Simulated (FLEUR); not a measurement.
# Collinear magnetic orders of EuO with FLEUR, part 2 of 2

Does EuO prefer parallel or opposed moments?

FLEUR MaX-R8.1; LDA (VWN) with U = 4.02 eV, J = 0.7 eV on Eu f; all-electron FLAPW, Dirac cores, scalar-relativistic bands.

So far, largest spin moment in the muffin-tin sphere (μB): step 2 (run 1 (ferro +)) 6.90.

## 3. Run 2 (antiferro q=(0,1/2,1/2) +-)

Reversing part of the moments tests the sign of the couplings between them.

The cell is doubled to 4 atoms to hold this order. The mesh is halved along the doubled vector, so that both cells sample the same points. The k list default-1 (kpts.xml, not shown) is a Γ-centred 8×4×8 mesh.

File inp.xml:

```
<?xml version="1.0" encoding="UTF-8" standalone="no"?>
<fleurInput fleurInputVersion="0.39">
   <comment>
      EuO
   </comment>
   <calculationSetup>
      <cutoffs Kmax="3.6" Gmax="10.8" GmaxXC="10.8" numbands="0"/>
      <scfLoop itmax="130" minDistance="0.0001" maxIterBroyd="15" imix="Anderson" alpha="0.05" precondParam="0.0" spinf="2.0" sdNocoIR="T"/>
      <coreElectrons ctail="T" frcor="F" kcrel="0" coretail_lmax="0"/>
      <xcFunctional name="vwn" relativisticCorrections="F"/>
      <magnetism jspins="2"/>
      <soc l_soc="F" theta="0.0" phi="0.0" spav="F"/>
      <expertModes spex="0" secvar="F"/>
      <geometryOptimization l_f="F" forcealpha="1.0" forcemix="BFGS" epsdisp="0.00001" epsforce="0.00001"/>
      <ldaU l_linMix="F" mixParam="0.05" spinf="1.0"/>
   </calculationSetup>
   <cell>
      <bzIntegration valenceElectrons="46.0" mode="hist" fermiSmearingEnergy="0.00110248">
         <kPointListSelection listName="default-1"/>
         <xi:include xmlns:xi="http://www.w3.org/2001/XInclude" href="kpts.xml"> </xi:include>
      </bzIntegration>
      <xi:include xmlns:xi="http://www.w3.org/2001/XInclude" href="sym.xml"> </xi:include>
      <bulkLattice scale="1.0">
         <bravaisMatrix>
            <row-1>    0.0000000000000000     4.8602811061649698     4.8602811061649698</row-1>
            <row-2>    9.7205622123299396     0.0000000000000000     9.7205622123299396</row-2>
            <row-3>    9.7205622123299396     4.8602811061649698     4.8602811061649698</row-3>
         </bravaisMatrix>
      </bulkLattice>
   </cell>
   <atomSpecies>
      <species name="Europium (7.000" element="Eu" atomicNumber="63">
         <mtSphere radius="2.8" gridPoints="925" logIncrement="0.014"/>
         <atomicCutoffs lmax="10" lnonsphr="8"/>
         <electronConfig flipSpins="F">
            <coreConfig>(1s1/2) (2s1/2) (2p1/2) (2p3/2) (3s1/2) (3p1/2) (3p3/2) (4s1/2) (3d3/2) (3d5/2) (4p1/2) (4p3/2) (4d3/2) (4d5/2)</coreConfig>
            <valenceConfig>(5s1/2) (5p1/2) (5p3/2) (6s1/2) (4f5/2) (4f7/2)</valenceConfig>
            <stateOccupation state="(4f5/2)" spinUp="3.0" spinDown="0.0"/>
            <stateOccupation state="(4f7/2)" spinUp="4.0" spinDown="0.0"/>
         </electronConfig>
         <energyParameters s="6" p="6" d="5" f="4"/>
         <ldaU l="3" U="4.02" J="0.7" l_amf="F"/>
         <lo type="SCLO" l="0" n="5" eDeriv="0"/>
         <lo type="SCLO" l="1" n="5" eDeriv="0"/>
      </species>
      <species name="Europium (-7.000" element="Eu" atomicNumber="63">
         <mtSphere radius="2.8" gridPoints="925" logIncrement="0.014"/>
         <atomicCutoffs lmax="10" lnonsphr="8"/>
         <electronConfig flipSpins="F">
            <coreConfig>(1s1/2) (2s1/2) (2p1/2) (2p3/2) (3s1/2) (3p1/2) (3p3/2) (4s1/2) (3d3/2) (3d5/2) (4p1/2) (4p3/2) (4d3/2) (4d5/2)</coreConfig>
            <valenceConfig>(5s1/2) (5p1/2) (5p3/2) (6s1/2) (4f5/2) (4f7/2)</valenceConfig>
            <stateOccupation state="(4f5/2)" spinUp="0.0" spinDown="3.0"/>
            <stateOccupation state="(4f7/2)" spinUp="0.0" spinDown="4.0"/>
         </electronConfig>
         <energyParameters s="6" p="6" d="5" f="4"/>
         <ldaU l="3" U="4.02" J="0.7" l_amf="F"/>
         <lo type="SCLO" l="0" n="5" eDeriv="0"/>
         <lo type="SCLO" l="1" n="5" eDeriv="0"/>
      </species>
      <species name="Oxygen (O)" element="O" atomicNumber="8">
         <mtSphere radius="1.71" gridPoints="565" logIncrement="0.019"/>
         <atomicCutoffs lmax="6" lnonsphr="4"/>
         <electronConfig flipSpins="F">
            <coreConfig>(1s1/2)</coreConfig>
            <valenceConfig>(2s1/2) (2p1/2) (2p3/2)</valenceConfig>
            <stateOccupation state="(2p1/2)" spinUp="0.666667" spinDown="0.666667"/>
            <stateOccupation state="(2p3/2)" spinUp="1.333333" spinDown="1.333333"/>
         </electronConfig>
         <energyParameters s="2" p="2" d="3" f="4"/>
      </species>
   </atomSpecies>
   <atomGroups>
      <atomGroup species="Europium (7.000">
         <relPos label="                   1">.0000000000 .0000000000 .0000000000</relPos>
         <force calculate="T" relaxXYZ="TTT"/>
      </atomGroup>
      <atomGroup species="Europium (-7.000">
         <relPos label="                   2">.0000000000 1.000/2.000 .0000000000</relPos>
         <force calculate="T" relaxXYZ="TTT"/>
      </atomGroup>
      <atomGroup species="Oxygen (O)">
         <relPos label="                   3">1.000/2.000 .0000000000 1.000/2.000</relPos>
         <force calculate="T" relaxXYZ="TTT"/>
      </atomGroup>
      <atomGroup species="Oxygen (O)">
         <relPos label="                   4">1.000/2.000 1.000/2.000 1.000/2.000</relPos>
         <force calculate="T" relaxXYZ="TTT"/>
      </atomGroup>
   </atomGroups>
   <output dos="F" band="F" slice="F">
      <bandDOS minEnergy="-.5*Htr" maxEnergy="0.5*Htr" sigma="0.015" storeEVData="T"/>
      <plotting iplot="0" polar="F">
         <plot TwoD="T" vec1="  1.0  0.0  0.0" vec2="  0.0  1.0  0.0" vec3="  0.0  0.0  1.0" zero="  0.0  0.0  0.0" file="plot"/>
      </plotting>
      <moessbauerParams electricFieldGradient="F" isomerShift="F" coreHyperfine="F" valenceHyperfine="F"/>
   </output>
</fleurInput>
```

File crystal.txt:

```
EuO
&input film=F cartesian=F /
0.00000000000  2.57195000000  2.57195000000
5.14390000000  0.00000000000  5.14390000000
5.14390000000  2.57195000000  2.57195000000
1.8897261246
1.0 1.0 1.0

4
63 0.00000000000  0.00000000000  0.00000000000 : 7.000
63 0.00000000000  0.50000000000  0.00000000000 : -7.000
8 0.50000000000  0.00000000000  0.50000000000
8 0.50000000000  0.50000000000  0.50000000000

&kpt div1=8 div2=4 div3=8 gamma=T /
```

The run is started by

```console
$ OMP_NUM_THREADS=1 inpgen -f crystal.txt > inpgen.log  # inp.xml is then edited as shown
$ OMP_NUM_THREADS=1 mpirun -n 4 fleur_MPI > fleur.log
```

What it wrote:

```text
[banner, memory and clock lines left out]
Welcome to FLEUR        (www.flapw.de)
      MaX-Release 8.1          (www.max-centre.eu)

 ========== k-point set info ==========
 Selected k-point list: default-1
 k-point list type: mesh
 0 x 0 x 0
 Number of k points: 80

 ------------Calculation Setup---------------------------
 Number of PE/node        :            4
 Number of OMP-threads    :            1
 k-points in parallel     :            4
 pe's per k-point         :            1
 No of k-point loops      :           20
 Eigenvalue solver        :       lapack
 Number of basis functions:          404
 Approximate size of matrices (H+S) per k-point:         0.002 GB
 Iteration:     1   Distance:      23.48594286 me/bohr^3
 Iteration:     2   Distance:      16.96592984 me/bohr^3
 Iteration:     3   Distance:       9.18019908 me/bohr^3
 Iteration:     4   Distance:       6.36433022 me/bohr^3
 Iteration:     5   Distance:       4.79700727 me/bohr^3
 Iteration:     6   Distance:       5.01567958 me/bohr^3
 Iteration:     7   Distance:       0.56050180 me/bohr^3
 Iteration:     8   Distance:       0.48472449 me/bohr^3
 Iteration:     9   Distance:       0.47303215 me/bohr^3
 Iteration:    10   Distance:       0.17449930 me/bohr^3
 Iteration:    11   Distance:       0.18244686 me/bohr^3
 Iteration:    12   Distance:       0.02452445 me/bohr^3
 Iteration:    13   Distance:       0.03178575 me/bohr^3
 Iteration:    14   Distance:       0.01075820 me/bohr^3
 Iteration:    15   Distance:       0.00218606 me/bohr^3
 Iteration:    16   Distance:       0.00176163 me/bohr^3
 Iteration:    17   Distance:       0.00072354 me/bohr^3
 Iteration:    18   Distance:       0.00045409 me/bohr^3
 Iteration:    19   Distance:       0.00010614 me/bohr^3
 Iteration:    20   Distance:       0.00009850 me/bohr^3

 ********************************************************************
 Run finished successfully
 Stop message:
   all done
 ********************************************************************

--- out.xml (last complete iteration) ---
<iteration numberForCurrentRun="   20" overallNumber="   20">
         [... left out ...]
         <bandgap value="0.0000000154" units="eV"/>
         <sumValenceSingleParticleEnergies value="-3.3600268147" units="Htr"/>
         <FermiEnergy value="0.3209677405" units="Htr"/>
         <valenceDensity>
            <mtCharges spin="1">
               <mtCharge atomType="1" total="11.0552891" s="1.0479287" p="2.9507194" d="0.2340386" f="6.8134857"/>
               <mtCharge atomType="2" total="4.2138914" s="1.0410104" p="2.9214543" d="0.2002281" f="0.0419894"/>
               <mtCharge atomType="3" total="2.7045939" s="0.8262091" p="1.8750173" d="0.0028367" f="0.0004411"/>
               <mtCharge atomType="4" total="2.6730447" s="0.8243028" p="1.8444042" d="0.0036798" f="0.0005508"/>
            </mtCharges>
            <mtCharges spin="2">
               <mtCharge atomType="1" total="4.2138914" s="1.0410104" p="2.9214543" d="0.2002281" f="0.0419894"/>
               <mtCharge atomType="2" total="11.0552892" s="1.0479287" p="2.9507194" d="0.2340386" f="6.8134857"/>
               <mtCharge atomType="3" total="2.6730447" s="0.8243028" p="1.8444042" d="0.0036798" f="0.0005508"/>
               <mtCharge atomType="4" total="2.7045939" s="0.8262091" p="1.8750173" d="0.0028367" f="0.0004411"/>
            </mtCharges>
            <spinDependentCharge spin="1" total="23.0000000" interstitial="2.3531809" mtSpheres="20.6468191"/>
            <spinDependentCharge spin="2" total="23.0000000" interstitial="2.3531809" mtSpheres="20.6468191"/>
            <totalCharge value="46.0000000000"/>
         </valenceDensity>
         [... left out ...]
         <magneticMomentsInMTSpheres units="muBohr">
            <globalMagMoment atomType="1" vec="0.00000   0.00000   6.84140"/>
            <localMagMoment atomType="1" vec="0.00000   0.00000   6.84140"/>
            <globalMagMoment atomType="2" vec="0.00000   0.00000  -6.84140"/>
            <localMagMoment atomType="2" vec="0.00000   0.00000  -6.84140"/>
            <globalMagMoment atomType="3" vec="0.00000   0.00000   0.03155"/>
            <localMagMoment atomType="3" vec="0.00000   0.00000   0.03155"/>
            <globalMagMoment atomType="4" vec="0.00000   0.00000  -0.03155"/>
            <localMagMoment atomType="4" vec="0.00000   0.00000  -0.03155"/>
         </magneticMomentsInMTSpheres>
         [... left out ...]
         <totalEnergy value="   -21840.1066517965" units="Htr">
            <sumOfEigenvalues value="   -13405.5529868456">
               <coreElectrons value="-13402.1929600309"/>
               <valenceElectrons value="-3.3600268147"/>
            </sumOfEigenvalues>
            <densityCoulombPotentialIntegral value="-36485.5442620920"/>
            <densityEffectivePotentialIntegral value="-37133.9569536596"/>
            <chargeDenXCDenIntegral value="-488.7802455680"/>
            <FockExchangeEnergyValence value="0.0000000000"/>
            <FockExchangeEnergyCore value="0.0000000000"/>
         [... left out ...]
            <dftUCorrection value="-0.8092395522"/>
            <tkbTimesEntropy value="0.0000739864"/>
            <freeEnergy value="-21840.1067257829"/>
            <extrapolationTo0K value="-21840.1066887897"/>
         </totalEnergy>
         [... left out ...]
         <ldaUDensityMatrixConvergence>
            <distance spin="1" distance="0.000006"/>
            <distance spin="2" distance="0.000006"/>
         </ldaUDensityMatrixConvergence>
         <densityConvergence units="me/bohr^3">
            <chargeDensity spin="1" distance="0.0000676847"/>
            <chargeDensity spin="2" distance="0.0000685716"/>
            <overallChargeDensity distance="0.0000985022"/>
            <spinDensity distance="0.0000941482"/>
         </densityConvergence>
      </iteration>
```

Elapsed: 2.1 min, on 4 MPI ranks of Arm Neoverse N1, shared host; peak memory 0.41 GiB; 8.5 min of CPU time.

Spin moment in the muffin-tin sphere by atom:

| atom | spin moment in the muffin-tin sphere (μB) |
| --- | --- |
| Eu1 | 6.84 |
| Eu2 | -6.84 |
| O3 | 0.03 |
| O4 | -0.03 |

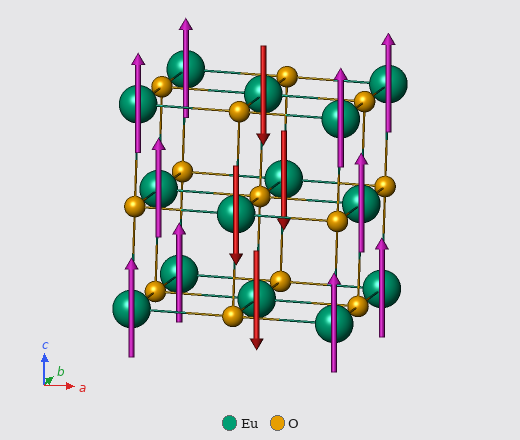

Spin moment in the muffin-tin sphere as arrows, the longest 6.84 μB. Up and down stand for the sign. Arrows give size and sign along the axis of quantisation, drawn up and down the page. The two directions have two colours. Some periodic images of atoms are drawn too.

This step gave:

- free energy: -594299.5798 eV
- program's band gap on this mesh (in a metal only a level spacing): 1.54e-8 eV
- magnetization: 0 μB
- final state: antiferromagnetic

It lies 34.0 meV a seeded atom over the first start, and its largest moment is 6.84 μB against 6.90 μB.

## 4. Start 3: antiferro q=(0,0,1/2) +-

Reversing part of the moments tests the sign of the couplings between them.

This order needs a doubled cell of 4 atoms. The mesh is halved along the doubled vector, so that both cells sample the same points. The k list default-1 (kpts.xml, not shown) is a Γ-centred 8×8×4 mesh.

Changes to inp.xml since step 3:

```diff
@@ -25,4 +25,4 @@
             <row-1>    0.0000000000000000     4.8602811061649698     4.8602811061649698</row-1>
-            <row-2>    9.7205622123299396     0.0000000000000000     9.7205622123299396</row-2>
-            <row-3>    9.7205622123299396     4.8602811061649698     4.8602811061649698</row-3>
+            <row-2>    4.8602811061649698     0.0000000000000000     4.8602811061649698</row-2>
+            <row-3>    9.7205622123299396     9.7205622123299396     0.0000000000000000</row-3>
          </bravaisMatrix>
@@ -77,3 +77,3 @@
       <atomGroup species="Europium (-7.000">
-         <relPos label="                   2">.0000000000 1.000/2.000 .0000000000</relPos>
+         <relPos label="                   2">.0000000000 .0000000000 1.000/2.000</relPos>
          <force calculate="T" relaxXYZ="TTT"/>
@@ -81,7 +81,4 @@
       <atomGroup species="Oxygen (O)">
-         <relPos label="                   3">1.000/2.000 .0000000000 1.000/2.000</relPos>
-         <force calculate="T" relaxXYZ="TTT"/>
-      </atomGroup>
-      <atomGroup species="Oxygen (O)">
-         <relPos label="                   4">1.000/2.000 1.000/2.000 1.000/2.000</relPos>
+         <relPos label="                   3">1.000/2.000 1.000/2.000 1.000/4.000</relPos>
+         <relPos label="                   4">1.000/2.000 1.000/2.000 -1.000/4.000</relPos>
          <force calculate="T" relaxXYZ="TTT"/>
```

File crystal.txt:

```
EuO
&input film=F cartesian=F /
0.00000000000  2.57195000000  2.57195000000
2.57195000000  0.00000000000  2.57195000000
5.14390000000  5.14390000000  0.00000000000
1.8897261246
1.0 1.0 1.0

4
63 0.00000000000  0.00000000000  0.00000000000 : 7.000
63 0.00000000000  0.00000000000  0.50000000000 : -7.000
8 0.50000000000  0.50000000000  0.25000000000
8 0.50000000000  0.50000000000  0.75000000000

&kpt div1=8 div2=8 div3=4 gamma=T /
```

What it wrote:

```text
[banner, memory and clock lines left out]
Welcome to FLEUR        (www.flapw.de)
      MaX-Release 8.1          (www.max-centre.eu)

 ========== k-point set info ==========
 Selected k-point list: default-1
 k-point list type: mesh
 0 x 0 x 0
 Number of k points: 80

 [... set-up left out ...]
 Iteration:     1   Distance:      23.45011853 me/bohr^3
 Iteration:     2   Distance:      16.97195761 me/bohr^3
 Iteration:     3   Distance:       9.13487966 me/bohr^3
 Iteration:     4   Distance:       6.37789063 me/bohr^3
 Iteration:     5   Distance:       4.78638696 me/bohr^3
[...]
[... left out ...]
            <freeEnergy value="-21840.1067255097"/>
            <extrapolationTo0K value="-21840.1066622276"/>
         </totalEnergy>
         [... left out ...]
         <ldaUDensityMatrixConvergence>
            <distance spin="1" distance="0.000002"/>
            <distance spin="2" distance="0.000002"/>
         </ldaUDensityMatrixConvergence>
         <densityConvergence units="me/bohr^3">
            <chargeDensity spin="1" distance="0.0000362875"/>
            <chargeDensity spin="2" distance="0.0000363254"/>
            <overallChargeDensity distance="0.0000694508"/>
            <spinDensity distance="0.0000211948"/>
         </densityConvergence>
      </iteration>
```

The job ended after 99 s (4 MPI ranks; peak memory 0.37 GiB).

Spin moment in the muffin-tin sphere by atom:

| atom | spin moment in the muffin-tin sphere (μB) |
| --- | --- |
| Eu1 | 6.85 |
| Eu2 | -6.85 |
| O3 | 0.00 |
| O4 | 0.00 |

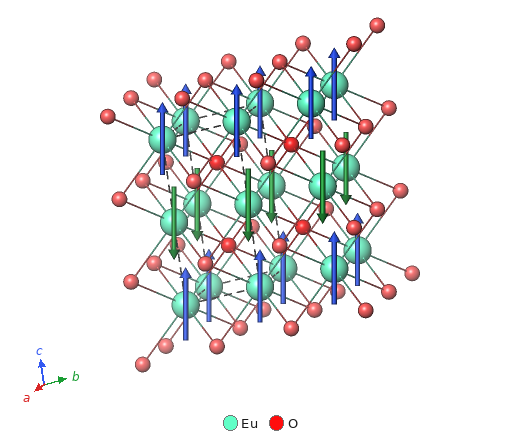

Spin moment in the muffin-tin sphere as arrows, the longest 6.85 μB. Up and down stand for the sign. Arrows give size and sign along the axis of quantisation, drawn up and down the page. The two directions have two colours. 1×2×1 cells are drawn. Some periodic images of atoms are drawn too.

Numbers from this step:

```
free energy                                                       : -594299.5798 eV
program's band gap on this mesh (in a metal only a level spacing) : 0 eV
magnetization                                                     : 0 μB
final state                                                       : antiferromagnetic
```

It lies 34.0 meV a seeded atom over the first start, and its largest moment is 6.85 μB against 6.90 μB.

## 5. Ranking

Free energies are divided by the number of seeded atoms, so that cells of unlike size compare. Wavevectors q in the names are fractions of the primitive cell's reciprocal vectors.

Orders:

| start | final state | typed order kept | energy over the lowest (meV a seeded atom) | largest sphere moment (μB) | net moment (μB a primitive cell) | mesh matched | CPU time (s) |
| --- | --- | --- | --- | --- | --- | --- | --- |
| ferro + | ferromagnetic, with opposed induced moments | yes | 0 | 6.903 | 7 | yes | 57.37 |
| antiferro q=(0,1/2,1/2) +- | antiferromagnetic | yes | 33.99 | 6.841 | 0 | yes | 509.8 |
| antiferro q=(0,0,1/2) +- | antiferromagnetic | yes | 33.99 | 6.852 | 0 | yes | 396.8 |

## 6. What came out

```json
{"lowest state found": "ferromagnetic (typed ferro +)", "largest site spin moment": "6.90 μB", "next finished state": "antiferromagnetic, 34.0 meV a seeded atom higher"}
```

In words: The lowest state found is ferromagnetic, reached from the start ferro +, with moments up to 6.90 μB. The next finished state costs 34 meV a seeded atom. This is the lowest of 3 finished starts, no proof of the ground state. The f shell is half filled, so the spin-only picture is fair.

[Logs and program files are shortened in this print: banners, set-up blocks, solver, clock and traceback lines can be left out without a mark of their own.]

[Logs are printed without paths, hosts, clocks, repeated set-up lines and the standing remarks that a program may print on its own settings, such as how far it seeks lower states.]

[Hosts, paths, dates, database ids (printed as entryN), source tags and the programs' standing remarks are cut or masked in the printed files.]

[Where a cell is said to come from a database of computed structures, the database is the Materials Project.]
